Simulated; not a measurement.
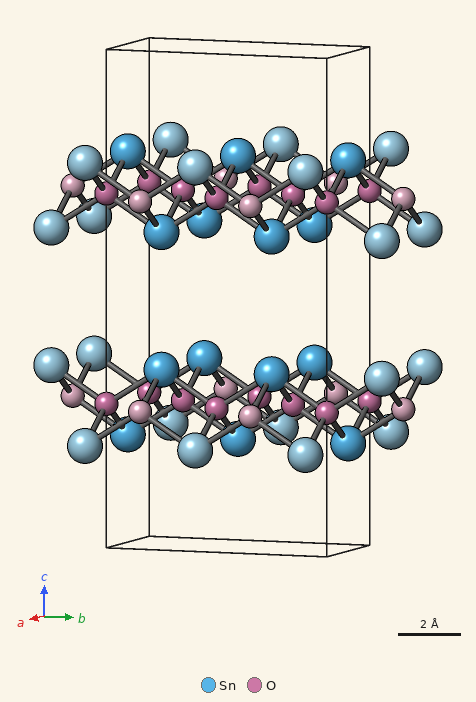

The structure (ball-and-stick view of the 1 × 2 repeat of the cell, with the vacuum cut short, seen slightly off an axis; neighbours outside the cell are drawn fainter). An atom can appear more than once, as a periodic image.

**SnO: single-point calculation**

The run: single-point calculation of SnO (slab, 8 atoms in the cell). Method and program: DFT, PBE, dispersion d3bj, plane waves, PAW, no spin polarisation.

The structure derives from an entry of the Crystallography Open Database.

**The input**
```yaml
crystal:
  lattice:
    - [3.8205604524, 0.0, 0.0]
    - [0.0, 3.8205604524, 0.0]
    - [0.0, 0.0, 42.0562029175]
  atoms:
    - { symbol: Sn, position: [0.5, 0.0, 0.3906393883] }
    - { symbol: O, position: [0.0, 0.0, 0.4187311279] }
    - { symbol: O, position: [0.5, 0.5, 0.4187311279] }
    - { symbol: Sn, position: [0.0, 0.5, 0.4468252851] }
    - { symbol: Sn, position: [0.0, 0.5, 0.5531747218] }
    - { symbol: O, position: [0.5, 0.5, 0.5812688667] }
    - { symbol: O, position: [0.0, 0.0, 0.5812688667] }
    - { symbol: Sn, position: [0.5, 0.0, 0.6093606155] }
  periodic: [true, true, false]
basis:
  ecutwfc: 420
kpoints:
  mp_grid: { grid: [6, 6, 1], shift: [0.5, 0.5, 0.0] }
hamiltonian:
  xc: pbe
  dispersion: d3bj
scf:
  occupations: { method: gaussian, width: 0.02 }
output:
  forces: true
  eigenvalues: true
  stress: true
```

Launch command:
```bash
dft run input.yaml --threads 2 --pin off --max-ram 5120MiB --backend cpu --events-out ev --progress --plain --runs-dir out
```

**The program's output**
```
Engine: dft, aarch64-unknown-linux-gnu
Pseudopotentials: kind: paw
Pseudopotential: Sn, paw, valence charge 14, recommended cutoff 420 eV (normal), Sn.paw
Pseudopotential: O, paw, valence charge 6, recommended cutoff 420 eV (normal), O.paw
Functional definition: PBE
  parameter kappa = 0.804
  parameter beta = 0.06672455060314922
  exchange = pbe_x(kappa = kappa, mu = beta*pi^2/3)
  correlation = pbe_c(beta = beta)
Crystal: 8 atoms, lattice volume = 613.881 Å³
Basis set: ecut = 420 eV, 11989 PW (Γ), exchange–correlation on 54×54×576 points (8 copies of the dense FFT grid, shifted against one another)
Bands: 48, of which v1, the nominal top of the filled ones, is band 40 counted from 1 (39 counted from 0)
Symmetry: 16 space group operations
Space group: P4/mmm (ITA 123), of the structure as read, at distance tolerance 8.5e-5 Å
k-points: 6 of 36
Non-local potential: Sn, projectors of the file, l = 0: 2, l = 1: 2, l = 2: 2, l = 3: 2
Non-local potential: O, projectors of the file, l = 0: 2, l = 1: 2, l = 2: 1
PAW form: soft (Blöchl's): semilocal exchange-correlation on the pseudo side does not see the compensation charge
PAW one-centre angular grid: Sn, 590 points (default); XC on 64 Gauss nodes
PAW one-centre angular grid: O, 110 points (default); XC on 64 Gauss nodes
Initial density: superposition of atomic densities (neutral atoms: chi_scale 0, normalization atom), corrected by the library's trained network
Initial wavefunctions: pseudopotential atomic-orbital guess
Functional: x = pbe(κ = 0.804, μ = 0.2195149727645171), c = pbe(β = 0.06672455060314922)
SCF iter   1: F=—  HF=-26367.721758 eV  |F-HF|=—  |Δ(HF+E_count)|=         —  Δρ=1.79e-3  dr2=5.15e-2  ethr=1.77e-3  ⟨swp⟩=12.3  Hψ=1661  notcnv=0
preconditioner: auto → Resta (q_TF=auto, 1.943 Å⁻¹)  ε∞=1.6  [insulator: Δε(μ)=2.602 eV  Ē_g=17.552 eV  σ=0.020 eV  W_gap=1.00  n_scr=78 (ndim 8)  ℏωp=13.4 eV  f_vac=0.703  D(μ)=0.00/eV (n_scr^D=0)  ε∞_Penn≈1.6  vacuum switching on, ρ_ref=2.2e-2 e/Å³]
SCF iter   2: F=—  HF=-26367.724876 eV  |F-HF|=—  |Δ(HF+E_count)|=   3.12e-3  Δρ=1.95e-3  dr2=2.66e-2  ethr=6.43e-5  ⟨swp⟩=5.3  Hψ=794  notcnv=0  defer=20
SCF iter   3: F=—  HF=-26367.720679 eV  |F-HF|=—  |Δ(HF+E_count)|=   4.20e-3  Δρ=3.77e-4  dr2=1.44e-3  ethr=3.32e-5  ⟨swp⟩=2.7  Hψ=396  notcnv=0  defer=20
SCF iter   4: F=—  HF=-26367.723880 eV  |F-HF|=—  |Δ(HF+E_count)|=   3.20e-3  Δρ=1.88e-4  dr2=3.67e-4  ethr=1.80e-6  ⟨swp⟩=3.0  Hψ=588  notcnv=0  defer=20
SCF iter   5: F=—  HF=-26367.724231 eV  |F-HF|=—  |Δ(HF+E_count)|=   3.51e-4  Δρ=6.57e-5  dr2=5.34e-5  ethr=4.59e-7  ⟨swp⟩=3.8  Hψ=660  notcnv=0  defer=20
SCF iter   6: F=—  HF=-26367.724174 eV  |F-HF|=—  |Δ(HF+E_count)|=   5.70e-5  Δρ=2.63e-5  dr2=1.46e-5  ethr=6.67e-8  ⟨swp⟩=3.5  Hψ=644  notcnv=0  defer=20
SCF iter   7: F=—  HF=-26367.724174 eV  |F-HF|=—  |Δ(HF+E_count)|=   4.11e-7  Δρ=1.06e-5  dr2=1.23e-6  ethr=1.82e-8  ⟨swp⟩=2.7  Hψ=389  notcnv=0  defer=20
iter 8 met the thresholds in force, and the SCF goes on: an eigenvalue changes by 11.17 meV, over its tolerance of 10.00 meV (output.eigenvalues, Limitations)
SCF iter   8: F=-26367.724176 eV  HF=-26367.724176 eV  |F-HF|=1.51e-7  |Δ(HF+E_count)|=   1.54e-6  Δρ=1.78e-6  dr2=3.87e-8  ethr=1.25e-10  ⟨swp⟩=18.2  Hψ=2078  notcnv=0
SCF iter   9: F=-26367.724176 eV  HF=-26367.724176 eV  |F-HF|=1.39e-9  |Δ(HF+E_count)|=   1.71e-7  Δρ=7.70e-7  dr2=4.37e-9  ethr=4.84e-11  ⟨swp⟩=6.2  Hψ=1118  notcnv=0
SCF 1 converged in 9 iterations: F = -26367.724176 eV  dr2 = 4.37e-9
  greatest PAW one-centre occupation: 0.993 electrons in one spin orbital (limit 2), on the Sn atom at site 4 (counted from 0), in its partial waves of l = 2
```

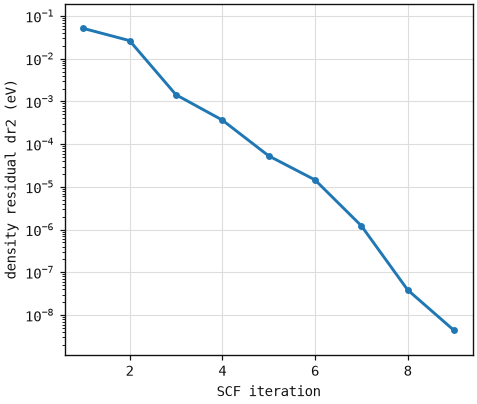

Convergence of the self-consistent field: density residual dr2 against the SCF iteration. The residual falls at every step.

```
SCF converged after 9 iterations
an eigenvalue changed by more than its tolerance at an iteration that met the thresholds in force, so the SCF went on 1 time: the last check found none over its tolerance
Free energy (F): -26367.724176 eV
Harris-Foulkes:  -26367.724176 eV  (|F-HF|=1.39e-9)
Internal energy: -26367.724176 eV  (E = F + TS)
E sigma→0 (E₀):  -26367.724176 eV
Fermi energy:    -3.864142 eV
--- Per-component energies (eV) ---
  E_band       = -1483.501845
  E_kinetic    = 1444.826010
  E_local      = -261827.240835  (includes V_loc(G=0)·N_el)
  E_nonlocal   = 63.438361
  E_hartree    = 130577.091360
  E_xc         = -1824.998217
  E_vxc        = -759.432305  (∫ρ·V_xc dr)
  E_paw        = -17174.961991  (= ΣΔE_a)
  E_vpaw       = -1559.288080  (= ΣTr[D̂ρ^β])
  E_aug_tail   = 0.009599  (compensation charges beyond the density's cutoff)
  E_ewald      = 122375.323541
  E_disp       = -1.212004  (pairwise vdW)
  E_smearing   = -0.000000  (= −TS)
  E_closure    = -0.000000  (closes the sum)
  Σ components = -26367.724176   (vs F -26367.724176, Δ=0.00e0)
--- Forces (eV/Å), atoms counted from 1 ---
  atom   1  Sn     0.00000000     0.00000000    -0.00015721
  atom   2  O     -0.00000000     0.00000000    -0.00015580
  atom   3  O      0.00000000     0.00000000    -0.00015580
  atom   4  Sn     0.00000000     0.00000000    -0.00052356
  atom   5  Sn     0.00000000     0.00000000     0.00052356
  atom   6  O      0.00000000     0.00000000     0.00015580
  atom   7  O      0.00000000     0.00000000     0.00015580
  atom   8  Sn     0.00000000     0.00000000     0.00015721
  max |Σ_I F_I| component: 1.36e-19 eV/Å
--- 2D stress c σ (N/m, compression-positive) ---
        0.016446       0.000000       0.000000
        0.000000       0.016446       0.000000
        0.000000       0.000000       0.000000
  P = ½ c Tr σ = 0.0164 N/m
--- Band table (eV; the first three rows and the last of 6) ---
  k-point 0: bands = ["-25.9749", "-25.9749", "-25.6177", "-25.6176", "-25.5802", "-25.5799", "-25.5786", "-25.5783", "-25.5752", "-25.5751", "-25.5486", "-25.5482", "-25.5344", "-25.5343", "-25.5279", "-25.5264", "-25.4965", "-25.4962", "-25.4897", "-25.4884", "-23.9347", "-23.9344", "-21.6111", "-21.6111", "-12.2992", "-12.2408", "-10.1528", "-10.1468", "-9.8499", "-9.8484", "-9.4073", "-9.2140", "-7.6530", "-7.6511", "-7.2407", "-7.1483", "-6.9708", "-6.9702", "-5.6663", "-5.2023", "-2.2495", "-1.9352", "-1.9314", "-1.1224 (-1.1224°)", "-0.4193 (-0.4194°)", "-0.2359 (-0.2371°)", "0.0752", "0.1264"]
  k-point 1: bands = ["-25.9520", "-25.9519", "-25.6911", "-25.6908", "-25.5914", "-25.5914", "-25.5854", "-25.5852", "-25.5765", "-25.5762", "-25.5727", "-25.5727", "-25.5270", "-25.5268", "-25.5124", "-25.5109", "-25.4978", "-25.4975", "-25.4857", "-25.4842", "-23.5510", "-23.5507", "-21.8569", "-21.8568", "-12.1864", "-12.1430", "-10.1572", "-10.1335", "-10.1001", "-10.0319", "-9.3731", "-9.3706", "-8.1139", "-8.1089", "-7.4450", "-7.3693", "-6.9599", "-6.7754", "-5.6101", "-5.1985", "-1.6734", "-1.3925", "-1.3527", "-1.1224 (-1.1224°)", "-1.1010 (-1.1010°)", "-0.2429 (-0.2430°)", "-0.2092", "0.1980"]
  k-point 2: bands = ["-25.9060", "-25.9058", "-25.8210", "-25.8208", "-25.5908", "-25.5906", "-25.5895", "-25.5895", "-25.5705", "-25.5701", "-25.5689", "-25.5687", "-25.5154", "-25.5151", "-25.5044", "-25.5041", "-25.4913", "-25.4899", "-25.4822", "-25.4807", "-22.9581", "-22.9578", "-22.3376", "-22.3375", "-11.8438", "-11.8121", "-11.1076", "-11.0731", "-9.6740", "-9.6529", "-8.8775", "-8.8645", "-8.7120", "-8.7091", "-7.9675", "-7.9605", "-6.4976", "-6.1809", "-5.7786", "-5.4467", "-2.5280", "-2.0607", "-2.0432", "-1.5356", "-0.0865 (-0.0865°)", "0.2664 (0.2664°)", "0.2699", "1.1216"]
  k-point 5: bands = ["-25.9169", "-25.9166", "-25.8975", "-25.8972", "-25.5882", "-25.5881", "-25.5870", "-25.5869", "-25.5580", "-25.5580", "-25.5564", "-25.5564", "-25.4944", "-25.4940", "-25.4906", "-25.4901", "-25.4783", "-25.4768", "-25.4758", "-25.4743", "-22.5287", "-22.5284", "-22.3536", "-22.3533", "-12.7861", "-12.7769", "-12.6068", "-12.5975", "-9.4681", "-9.4496", "-9.1583", "-9.1496", "-6.7577", "-6.7558", "-6.4471", "-6.4471", "-6.4222", "-6.1261", "-6.0051", "-5.7437", "-2.5299", "-2.2273", "-2.1922", "-1.8869", "-0.5840", "-0.3754", "-0.0020", "0.1527"]
  ° read free of the cell's end (the report's vacuum.weakly_bound_levels)
```

**Results in brief**

```tsv
quantity	value
outcome	converged
electrons treated	80
free energy	−26367.7242 eV
Fermi energy	−3.864 eV
gap on the k-point mesh	2.67 eV
largest force (length of the vector)	0.001 eV/Å
hardware	2 threads of Arm Neoverse V2, 24 GiB of memory available, shared host
wall time	6.7 s (CPU time 13 s)
peak memory	0.83 GiB
```

**Remarks**

Settings chosen away from the usual ones: kpoints.mp_grid.shift set to [0.5, 0.5, 0.0].
